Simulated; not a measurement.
WSe$_{2}$

```cif
data_structure
_symmetry_space_group_name_H-M 'P 1'
_symmetry_Int_Tables_number 1
_cell_length_a 3.1336
_cell_length_b 3.1336
_cell_length_c 11.7850
_cell_angle_alpha 90.000
_cell_angle_beta 90.000
_cell_angle_gamma 120.000
_cell_volume 100.22
loop_
_atom_site_label
_atom_site_type_symbol
_atom_site_fract_x
_atom_site_fract_y
_atom_site_fract_z
_atom_site_occupancy
W1 W 0.33333 0.66667 0.25000 1
W2 W 0.66667 0.33333 0.75000 1
Se1 Se 0.33333 0.66667 0.60727 1
Se2 Se 0.66667 0.33333 0.10727 1
Se3 Se 0.33333 0.66667 0.89273 1
Se4 Se 0.66667 0.33333 0.39273 1
```

Space group P6₃/mmc; computed pressure about 15 GPa in this cell.

These are results of an electronic-structure code, DFT, LDA, PAW with the program's default frozen-core files, scalar-relativistic; relaxation of cell and atoms, not measurements.

Core electrons are frozen (PAW), and the valence fields are smoothed inside the atomic spheres.

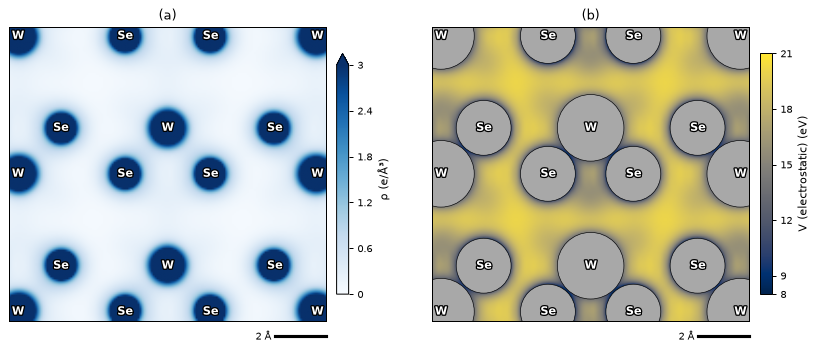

Figure 1. (a) valence pseudo-density; (b) electrostatic potential energy of an electron on the (110) plane of the conventional cell. Grey discs cover the atomic cores in the potential map.

Interpret the plot.

Answer.
- The section cuts through W and Se sites.
- W–Se (2.47 Å): the density is about 0.6 e/Å³ at the midpoint.
- Between the atoms the lowest density in this plane is 0.04 e/Å³.
- Outside the cores the potential energy rises away from the atoms and is highest about 2.2 Å from the nearest atoms; its zero is arbitrary.

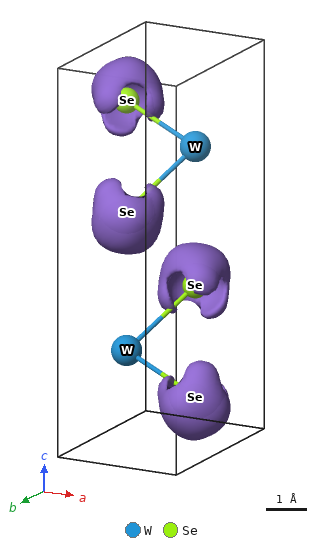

Figure 2. Isosurface of the electron localisation function at 0.75 (purple), seen at an oblique angle. Core shells and regions of very low density are left out. Sticks mark near contacts.

Where are the electrons localised?

Answer. The surface consists of four regions wrapped around Se (the valence shell of each), counted in one cell of 6 atoms. Regions shared between cells count once. Profiles from the grid: W–Se (2.47 Å): the ELF is about 0.50 at the midpoint.

Does the calculation give a band gap?

Answer. It is gapped, with a Kohn–Sham gap of 0.49 eV on the k-point mesh, an upper bound to the gap of this method.

Cost: the LDA relaxation behind this (6 atoms in its input) took 22 s of wall time on one thread of Intel Xeon 6975P-C (Granite Rapids), with a peak memory of 0.49 GiB. Command: `dft run input.yaml --threads 1 --pin off --max-ram 3072MiB --backend cpu --events-out ev --progress --plain --runs-dir out`. The host was shared with other jobs. The program was a development build.
